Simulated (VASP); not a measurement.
# V3Sb2: structure and properties in VASP, part 2 of 7

Aim: relax V3Sb2, then compute properties on the relaxed cell. The start is a computed cell from the Materials Project.

VASP 6.6.1; LDA, spin-polarised from a ferromagnetic start; plane waves and PAW (V_sv, Sb).

So far: The starting structure; Relaxing cell and atoms (LDA).

## 2. Relaxing cell and atoms (LDA) (continued)

Step by step:

| step | energy less that of the first step (eV) | largest force (eV/Å) | pressure (GPa) | volume (Å³) |
| --- | --- | --- | --- | --- |
| 1 | 0.0000 | 0.2467 | -7.82 | 177.83 |
| 2 | 0.2505 | 0.6858 | 14.05 | 156.42 |
| 3 | -0.2472 | 0.1364 | -0.08 | 168.53 |
| 4 | -0.2473 | 0.1378 | 0.02 | 168.35 |
| 5 | -0.2515 | 0.0492 | 0.02 | 168.26 |
| 6 | -0.2518 | 0.0161 | 0.00 | 168.22 |
| 7 | -0.2518 | 0.0186 | 0.02 | 168.22 |
| 8 | -0.2521 | 0.0158 | -0.04 | 168.27 |
| 9 | -0.2521 | 0.0154 | -0.03 | 168.28 |
| 10 | -0.2521 | 0.0146 | -0.05 | 168.29 |
| 11 | -0.2521 | 0.0062 | 0.11 | 168.18 |
| 12 | -0.2521 | 0.0087 | 0.05 | 168.21 |
| 13 | -0.2522 | 0.0091 | 0.03 | 168.25 |

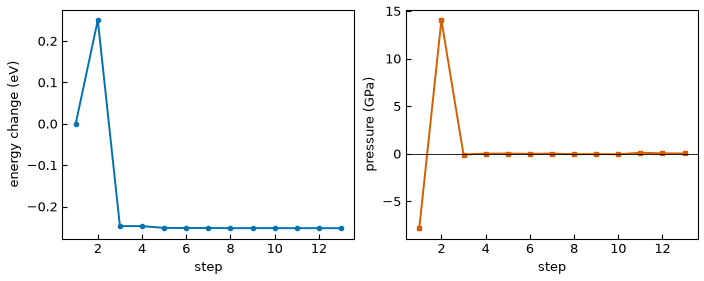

Energy and pressure along the relaxation.

| conventional cell, symmetrised | before | after | change |
| --- | --- | --- | --- |
| a (Å) | 5.505 | 5.399 | -1.9 % |
| b (Å) | 5.505 | 5.399 | -1.9 % |
| c (Å) | 20.327 | 19.996 | -1.6 % |
| volume (Å³/atom) | 17.78 | 16.82 | -5.4 % |

The atoms that moved most (Å, as changes of fractional coordinates times the final cell):

| atom | dx | dy | dz | length |
| --- | --- | --- | --- | --- |
| V1 | -0.006 | 0.003 | -0.011 | 0.013 |
| V5 | 0.006 | -0.003 | 0.011 | 0.013 |
| V2 | 0.000 | -0.006 | -0.011 | 0.013 |
| V6 | 0.000 | 0.006 | 0.011 | 0.013 |
| V3 | 0.006 | 0.003 | -0.011 | 0.013 |
| V4 | -0.006 | -0.003 | 0.011 | 0.013 |

The relaxed structure:

```xyz
10
Lattice="-5.3988 0.0000 0.0000 2.6994 -4.6755 0.0000 2.6994 1.5585 6.6653" Properties=species:S:1:pos:R:3 pbc="T T T"
V    -1.4218   -2.2961    2.2097
V    -2.6994   -0.0833    2.2097
V     1.4218   -2.2961    2.2097
V    -1.4218   -0.8209    4.4556
V     1.4218   -0.8209    4.4556
V     2.6994   -3.0337    4.4556
Sb    0.0000    0.0000    2.1952
Sb    0.0000   -3.1170    4.4701
Sb    0.0000    0.0000    6.6172
Sb    0.0000   -3.1170    0.0481
```

This step gave:

```yaml
electrons: 98
bands: 72
irreducible_k_points: 32
symmetry_operations: 12
free_energy_toten: -80.8344 eV
energy_at_zero_smearing: -80.8253 eV
fermi_energy: 10.47 eV
pressure: 0.03397 GPa
metallic: yes
scf_cycles_over_all_ionic_steps: 86
```

The spin moment in the PAW sphere vanishes on all atoms.

It ends with a largest force of 0.009 eV/Å and a pressure of 0.03 GPa.

## 3. Second relaxation

The basis stayed that of the start cell while the cell moved. A rerun from the cell reached resets it; the error of the finite cutoff stays.

Contents of INCAR:

```
SYSTEM = V3Sb2
PREC = Accurate
ENCUT = 400
EDIFF = 1E-06
NELM = 100
ISMEAR = 1
SIGMA = 0.2
LREAL = .FALSE.
ALGO = Normal
GGA = CA
NBANDS = 72
ISPIN = 2
MAGMOM = 2 2 2 2 2 2 0 0 0 0
LASPH = .TRUE.
LMAXMIX = 4
LORBIT = 11
LWAVE = .FALSE.
LCHARG = .FALSE.
KPAR = 8
IBRION = 2
NSW = 60
ISIF = 3
EDIFFG = -0.01
```

Contents of POSCAR:

```
V3Sb2
1.0
   -5.3988009902      0.0000000000      0.0000000000
    2.6994004951     -4.6754988076      0.0000000000
    2.6994004951      1.5584996025      6.6653027918
V Sb
6 4
Direct
    0.7299257439      0.6016045548      0.3315302987
    0.7299257439      0.1283211891      0.3315302987
    0.2032091096      0.6016045548      0.3315302987
    0.7967908904      0.3983954452      0.6684697013
    0.2700742561      0.3983954452      0.6684697013
    0.2700742561      0.8716788109      0.6684697013
    0.2195697718      0.1097848859      0.3293546577
    0.7804302282      0.8902151141      0.6706453423
    0.6618531400      0.3309265700      0.9927797100
    0.3381468600      0.6690734300      0.0072202900
```

Contents of KPOINTS:

```
Automatic mesh
0
Gamma
6 6 6
0 0 0
```

The projector-augmented-wave data sets are V_sv and Sb (LDA family, release 64).

On the command line:

```
$ mpirun -np 8 vasp_std
```

Log:

```text
[banner, memory and clock lines left out]
running    8 mpi-ranks, on    1 nodes
 distrk:  each k-point on    1 cores,    8 groups
 distr:  one band on    1 cores,    1 groups

 POSCAR found type information on POSCAR V Sb
 POSCAR found :  2 types and      10 ions
 [... a notice as in an earlier step ...]

 LDA part: xc-table for (Slater(with rela. corr.)+CA(PZ))
 , standard interpolation
 POSCAR, INCAR and KPOINTS ok, starting setup
 FFT: planning ... GRIDC
 FFT: planning ... GRID_SOFT
 FFT: planning ... GRID
 WAVECAR not read
 entering main loop
       N       E                     dE             d eps       ncg     rms          rms(c)
DAV:   1     0.121534237461E+04    0.12153E+04   -0.46565E+04 10080   0.115E+03
DAV:   2    -0.137264349579E+02   -0.12291E+04   -0.11789E+04  9784   0.426E+02
DAV:   3    -0.832642456950E+02   -0.69538E+02   -0.66487E+02 10856   0.112E+02
DAV:   4    -0.851847713163E+02   -0.19205E+01   -0.19105E+01 10600   0.185E+01
DAV:   5    -0.852147743805E+02   -0.30003E-01   -0.29995E-01 10640   0.263E+00    0.506E+01
DAV:   6    -0.811661591806E+02    0.40486E+01   -0.39144E+01 10272   0.324E+01    0.126E+01
DAV:   7    -0.810169126944E+02    0.14925E+00   -0.55828E+00 10224   0.129E+01    0.121E+01
DAV:   8    -0.808199128469E+02    0.19700E+00   -0.10381E+00 10320   0.523E+00    0.329E+00
DAV:   9    -0.807960267859E+02    0.23886E-01   -0.12871E-01 11032   0.147E+00    0.959E-01
DAV:  10    -0.807923658319E+02    0.36610E-02   -0.20150E-02 10176   0.830E-01    0.510E-01
DAV:  11    -0.807918823259E+02    0.48351E-03   -0.16364E-03 10848   0.193E-01    0.122E-01
DAV:  12    -0.807918537700E+02    0.28556E-04   -0.28368E-04 10568   0.751E-02    0.539E-02
DAV:  13    -0.807918568847E+02   -0.31147E-05   -0.49040E-05 10080   0.346E-02    0.242E-02
DAV:  14    -0.807918588795E+02   -0.19948E-05   -0.36193E-06  8192   0.823E-03    0.981E-03
DAV:  15    -0.807918589153E+02   -0.35765E-07   -0.56921E-07  5728   0.398E-03
   1 F= -.80791859E+02 E0= -.80782783E+02  d E =-.807919E+02  mag=     0.0001
 curvature:   0.00 expect dE= 0.000E+00 dE for cont linesearch  0.000E+00
 trial: gam= 0.00000 g(F)=  0.128E-04 g(S)=  0.399E-04 ort = 0.000E+00 (trialstep = 0.100E+01)
 search vector abs. value=  0.527E-04
 reached required accuracy - stopping structural energy minimisation
```

The job ended after 51 s (8 MPI ranks of AMD EPYC 9R45, shared host; peak memory 3.6 GiB).

OUTCAR, selected parts (step 3):

```text
  LATTYP: Found a trigonal (rhomboedric) cell.
 ALAT       =     7.3581210475
 COS(alpha) =     0.7308274394

The static configuration has the point symmetry D_3d.

 Found     32 irreducible k-points:

   dimension x,y,z NGX =    36 NGY =   36 NGZ =   48
   dimension x,y,z NGXF=    72 NGYF=   72 NGZF=   96

   ENCUT  =  400.0 eV  29.40 Ry    5.42 a.u.   8.80  8.80 12.00*2*pi/ulx,y,z

   NELECT =      98.0000    total number of electrons

 E-fermi :  10.4718

 spin component 1
 k-point     1 :       0.0000    0.0000    0.0000
  band No.  band energies     occupation
    ...
     45       9.2431      1.00000
     46       9.3864      1.00000
     47       9.7295      1.00000
     48       9.7295      1.00000
     49       9.9143      1.00029
     50      10.9778     -0.00101
     51      11.5178     -0.00000
     52      11.5178     -0.00000
     53      11.6698     -0.00000
     54      11.6698     -0.00000
    ...

 k-point     2 :       0.1667   -0.0000    0.0000
  band No.  band energies     occupation
    ...
     45       9.2507      1.00000
     46       9.2848      1.00000
     47       9.7920      1.00001
     48       9.9158      1.00030
     49      10.3030      1.00041
     50      10.8933     -0.00557
     51      11.2962     -0.00000
     52      11.4967     -0.00000
     53      11.5977     -0.00000
     54      11.6947     -0.00000
    ...

 k-point     3 :       0.3333    0.0000   -0.0000
  band No.  band energies     occupation
    ...
     44       9.2750      1.00000
     45       9.6159      1.00000
     46       9.8693      1.00009
     47       9.8794      1.00012
     48      10.1287      1.01787
     49      10.5506      0.19351
     50      10.5819      0.10343
     51      10.9468     -0.00199
     52      11.2395     -0.00000
     53      11.6203     -0.00000
    ...

 k-point     4 :       0.5000   -0.0000    0.0000
  band No.  band energies     occupation
    ...
     45       9.6729      1.00000
     46       9.8652      1.00008
     47       9.9954      1.00193
     48      10.3018      1.00175
     49      10.4424      0.62303
     50      10.6233      0.02166
     51      10.6688     -0.02353
     52      11.0066     -0.00051
     53      11.4634     -0.00000
     54      11.5489     -0.00000
    ...

  Total       -0.0641281     -0.0641281     -0.0062439      0.0000000      0.0000000      0.0000000
  in kB       -0.6106799     -0.6106799     -0.0594593      0.0000000      0.0000000      0.0000000
  external PRESSURE =      -0.4269397 kB  Pullay stress =       0.0000000 kB

  energy-cutoff  :      400.00
  volume of cell :      168.25
      direct lattice vectors                 reciprocal lattice vectors
    -5.398800990  0.000000000  0.000000000    -0.185226313 -0.106940461  0.100020462
     2.699400495 -4.675498808  0.000000000     0.000000000 -0.213880923  0.050010231
     2.699400495  1.558499602  6.665302792     0.000000000  0.000000000  0.150030693

 POSITION                                       TOTAL-FORCE (eV/Angst)
 -----------------------------------------------------------------------------------
     -1.42182     -2.29611      2.20975        -0.003186      0.001840     -0.001094
     -2.69940     -0.08328      2.20975        -0.000000     -0.003679     -0.001094
      1.42182     -2.29611      2.20975         0.003186      0.001840     -0.001094
     -1.42182     -0.82089      4.45555        -0.003186     -0.001840      0.001094
      1.42182     -0.82089      4.45555         0.003186     -0.001840      0.001094
      2.69940     -3.03372      4.45555         0.000000      0.003679      0.001094
     -0.00000     -0.00000      2.19525         0.000000     -0.000000      0.009015
      0.00000     -3.11700      4.47005        -0.000000      0.000000     -0.009015
      0.00000     -0.00000      6.61718         0.000000      0.000000     -0.002746
     -0.00000     -3.11700      0.04813         0.000000     -0.000000      0.002746
 -----------------------------------------------------------------------------------
    total drift:                               -0.000000     -0.000000     -0.000000

  FREE ENERGIE OF THE ION-ELECTRON SYSTEM (eV)
  ---------------------------------------------------
  free  energy   TOTEN  =       -80.7918589153 eV

  energy  without entropy=      -80.7646298094  energy(sigma->0) =      -80.78278255

 total charge
# of ion       s       p       d       tot
------------------------------------------
    1        2.279   6.211   3.221  11.711
    2        2.279   6.211   3.221  11.711
    3        2.279   6.211   3.221  11.711
    4        2.279   6.211   3.221  11.711
    5        2.279   6.211   3.221  11.711
    6        2.279   6.211   3.221  11.711
    7        1.098   1.436   0.087   2.621
    8        1.098   1.436   0.087   2.621
    9        1.130   1.368   0.074   2.573
   10        1.130   1.368   0.074   2.573
--------------------------------------------------
tot         18.131  42.877  19.648  80.656

 magnetization (x)
# of ion       s       p       d       tot
------------------------------------------
    1        0.000   0.000   0.000   0.000
    2        0.000   0.000   0.000   0.000
    3        0.000   0.000   0.000   0.000
    4        0.000   0.000   0.000   0.000
    5        0.000   0.000   0.000   0.000
    6        0.000   0.000   0.000   0.000
    7        0.000   0.000   0.000   0.000
    8        0.000   0.000   0.000   0.000
    9       -0.000   0.000  -0.000   0.000
   10       -0.000   0.000  -0.000   0.000
--------------------------------------------------
tot          0.000   0.000   0.000   0.000

[... 3 parts as in an earlier step ...]

[... 11 further parts left out ...]
```

CONTCAR:

```
V3Sb2
   1.00000000000000
    -5.3988009901999998    0.0000000000000000    0.0000000000000000
     2.6994004950999999   -4.6754988076000004    0.0000000000000000
     2.6994004950999999    1.5584996025000000    6.6653027918000003
  V               Sb
     6     4
Direct
     0.7299257438999973    0.6016045547999980    0.3315302987000024
     0.7299257438999973    0.1283211890999993    0.3315302987000024
     0.2032091096000030    0.6016045547999980    0.3315302987000024
     0.7967908903999970    0.3983954452000020    0.6684697012999976
     0.2700742561000027    0.3983954452000020    0.6684697012999976
     0.2700742561000027    0.8716788109000007    0.6684697012999976
     0.2195697718000034    0.1097848858999981    0.3293546577000015
     0.7804302281999966    0.8902151141000019    0.6706453422999985
     0.6618531399999981    0.3309265700000026    0.9927797100000006
     0.3381468600000019    0.6690734299999974    0.0072202899999994
```

Little changed from the start: no atom moved by 0.005 Å and no cell edge by 0.1 %.

Numbers from this step:

```yaml
free_energy_toten: -80.7919 eV
energy_at_zero_smearing: -80.7828 eV
pressure: -0.04269 GPa
scf_cycles_over_all_ionic_steps: 15
```

It ends with a largest force of 0.009 eV/Å and a pressure of -0.04 GPa. The volume moved by under 0.01 %: the run met its threshold at the first step.

## 4. Density, ELF and potential (LDA)

A single point on the relaxed cell gives a clean self-consistent state, with density, ELF and potential written out.

Edit INCAR of step 3 so:

```diff
@@ -17,7 +17,5 @@
 LWAVE = .FALSE.
-LCHARG = .FALSE.
-KPAR = 8
-IBRION = 2
-NSW = 60
-ISIF = 3
-EDIFFG = -0.01
+LCHARG = .TRUE.
+ISIF = 2
+LELF = .TRUE.
+LVHAR = .TRUE.
```

POSCAR is that of step 3.

KPOINTS is that of step 3.

On the command line:

```
$ mpirun -np 8 vasp_std
```

Log:

```text
[banner, memory and clock lines left out]
running    8 mpi-ranks, on    1 nodes
 distrk:  each k-point on    8 cores,    1 groups
 distr:  one band on    1 cores,    8 groups

 POSCAR found type information on POSCAR V Sb
 POSCAR found :  2 types and      10 ions
 [... a notice as in an earlier step ...]

 LDA part: xc-table for (Slater(with rela. corr.)+CA(PZ))
 , standard interpolation
 POSCAR, INCAR and KPOINTS ok, starting setup
 FFT: planning ... GRIDC
 FFT: planning ... GRID_SOFT
 FFT: planning ... GRID
 WAVECAR not read
 entering main loop
       N       E                     dE             d eps       ncg     rms          rms(c)
[... 1 cycle as in an earlier step ...]
DAV:   2    -0.137264349598E+02   -0.12291E+04   -0.11789E+04  9784   0.426E+02
DAV:   3    -0.832642456975E+02   -0.69538E+02   -0.66487E+02 10856   0.112E+02
[... 1 cycle as in an earlier step ...]
DAV:   5    -0.852147743810E+02   -0.30003E-01   -0.29995E-01 10640   0.263E+00    0.506E+01
DAV:   6    -0.811661591824E+02    0.40486E+01   -0.39144E+01 10272   0.324E+01    0.126E+01
DAV:   7    -0.810169126965E+02    0.14925E+00   -0.55828E+00 10224   0.129E+01    0.121E+01
DAV:   8    -0.808199128491E+02    0.19700E+00   -0.10381E+00 10320   0.523E+00    0.329E+00
DAV:   9    -0.807960267865E+02    0.23886E-01   -0.12871E-01 11032   0.147E+00    0.959E-01
DAV:  10    -0.807923658350E+02    0.36610E-02   -0.20150E-02 10176   0.830E-01    0.510E-01
DAV:  11    -0.807918823278E+02    0.48351E-03   -0.16364E-03 10848   0.193E-01    0.122E-01
DAV:  12    -0.807918537722E+02    0.28556E-04   -0.28368E-04 10568   0.751E-02    0.539E-02
DAV:  13    -0.807918568858E+02   -0.31136E-05   -0.49040E-05 10080   0.346E-02    0.242E-02
DAV:  14    -0.807918588805E+02   -0.19947E-05   -0.36193E-06  8192   0.823E-03    0.981E-03
DAV:  15    -0.807918589169E+02   -0.36354E-07   -0.56921E-07  5728   0.398E-03
   1 F= -.80791859E+02 E0= -.80782783E+02  d E =-.272291E-01  mag=     0.0001
```

Run time: 58 s. Hardware: 8 MPI ranks; peak memory 1.4 GiB; 7.6 min of CPU time.

From OUTCAR (step 4):

```text
The static configuration has the point symmetry D_3d.

 Found     32 irreducible k-points:

   NELECT =      98.0000    total number of electrons

 E-fermi :  10.4718

  Total       -0.0641281     -0.0641281     -0.0062438      0.0000000      0.0000000      0.0000000
  in kB       -0.6106801     -0.6106801     -0.0594589      0.0000000      0.0000000      0.0000000
  external PRESSURE =      -0.4269397 kB  Pullay stress =       0.0000000 kB

 POSITION                                       TOTAL-FORCE (eV/Angst)
 -----------------------------------------------------------------------------------
     -1.42182     -2.29611      2.20975        -0.003186      0.001840     -0.001094
     -2.69940     -0.08328      2.20975        -0.000000     -0.003679     -0.001094
      1.42182     -2.29611      2.20975         0.003186      0.001840     -0.001094
     -1.42182     -0.82089      4.45555        -0.003186     -0.001840      0.001094
      1.42182     -0.82089      4.45555         0.003186     -0.001840      0.001094
      2.69940     -3.03372      4.45555         0.000000      0.003679      0.001094
     -0.00000     -0.00000      2.19525        -0.000000     -0.000000      0.009015
      0.00000     -3.11700      4.47005         0.000000      0.000000     -0.009015
      0.00000     -0.00000      6.61718         0.000000      0.000000     -0.002746
     -0.00000     -3.11700      0.04813        -0.000000     -0.000000      0.002746
 -----------------------------------------------------------------------------------
    total drift:                               -0.000000     -0.000000     -0.000000

  FREE ENERGIE OF THE ION-ELECTRON SYSTEM (eV)
  ---------------------------------------------------
  free  energy   TOTEN  =       -80.7918589169 eV

  energy  without entropy=      -80.7646298110  energy(sigma->0) =      -80.78278255

[... 23 parts as in an earlier step ...]
```

With spin, VASP writes an ELF for each channel.

Numbers from this step:

| Quantity | Value |
| --- | --- |
| SCF cycles | 15 |

Valence electrons inside each PAW sphere by angular momentum. Sphere charges, by row:

| atom | s (e) | p (e) | d (e) | tot (e) |
| --- | --- | --- | --- | --- |
| V1 | 2.279 | 6.211 | 3.221 | 11.71 |
| V2 | 2.279 | 6.211 | 3.221 | 11.71 |
| V3 | 2.279 | 6.211 | 3.221 | 11.71 |
| V4 | 2.279 | 6.211 | 3.221 | 11.71 |
| V5 | 2.279 | 6.211 | 3.221 | 11.71 |
| V6 | 2.279 | 6.211 | 3.221 | 11.71 |
| Sb7 | 1.098 | 1.436 | 0.087 | 2.621 |
| Sb8 | 1.098 | 1.436 | 0.087 | 2.621 |
| Sb9 | 1.13 | 1.368 | 0.074 | 2.573 |
| Sb10 | 1.13 | 1.368 | 0.074 | 2.573 |

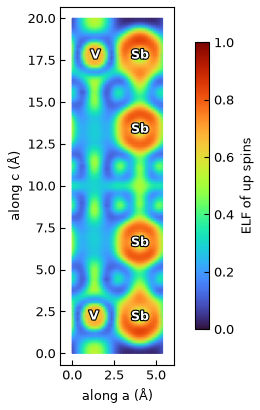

ELF of up spins in the ac plane of the conventional cell at fractional y = 0.000, with atoms of V and Sb within 0.2 Å of it. It is the smooth field of the valence electrons, not physical close to the nuclei. The map starts off the cell's origin, so that atoms lie inside it.

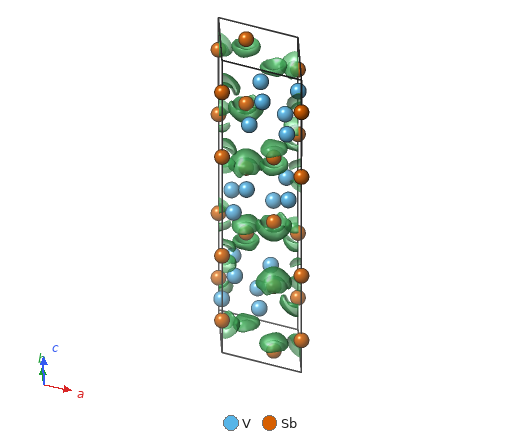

Surface of ELF of up spins = 0.76.

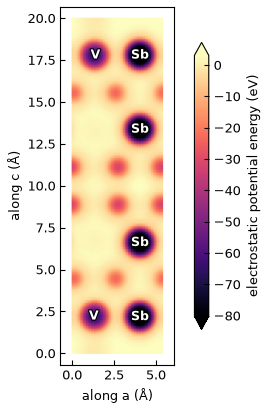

Electrostatic potential energy in the ac plane of the conventional cell at fractional y = 0.000, with atoms of V and Sb within 0.2 Å of it. With pseudopotentials it is smooth inside the atoms' cores, unlike the true potential. The map starts off the cell's origin, so that atoms lie inside it.

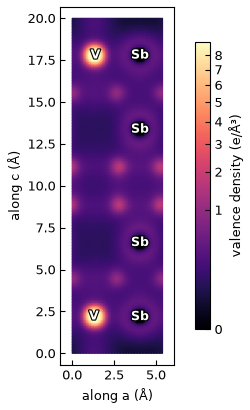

Valence density in the ac plane of the conventional cell at fractional y = 0.000, with atoms of V and Sb within 0.2 Å of it. It is the smooth field of the valence electrons, not physical close to the nuclei. The map starts off the cell's origin, so that atoms lie inside it. The colour scale is stretched toward low values.

In this run the pressure is -0.04 GPa, small enough to go on.

(Part 2 of 7 ends here.)

[Lines on the potential files, build, host, timing and source positions are cut from VASP's logs without a mark.]

[Logs are printed without paths, hosts, clocks, repeated set-up lines and the standing remarks that a program may print on its own settings, such as how far it seeks lower states.]

[Hosts, paths, dates, database ids (printed as entryN), source tags and the programs' standing remarks are cut or masked in the printed files.]

[A measured line is paired with the nearest computed mode of its activity, which favours agreement.]

[In band tables of VASP the shares of atoms and orbitals are scaled to a sum of 1 inside the atoms' spheres.]
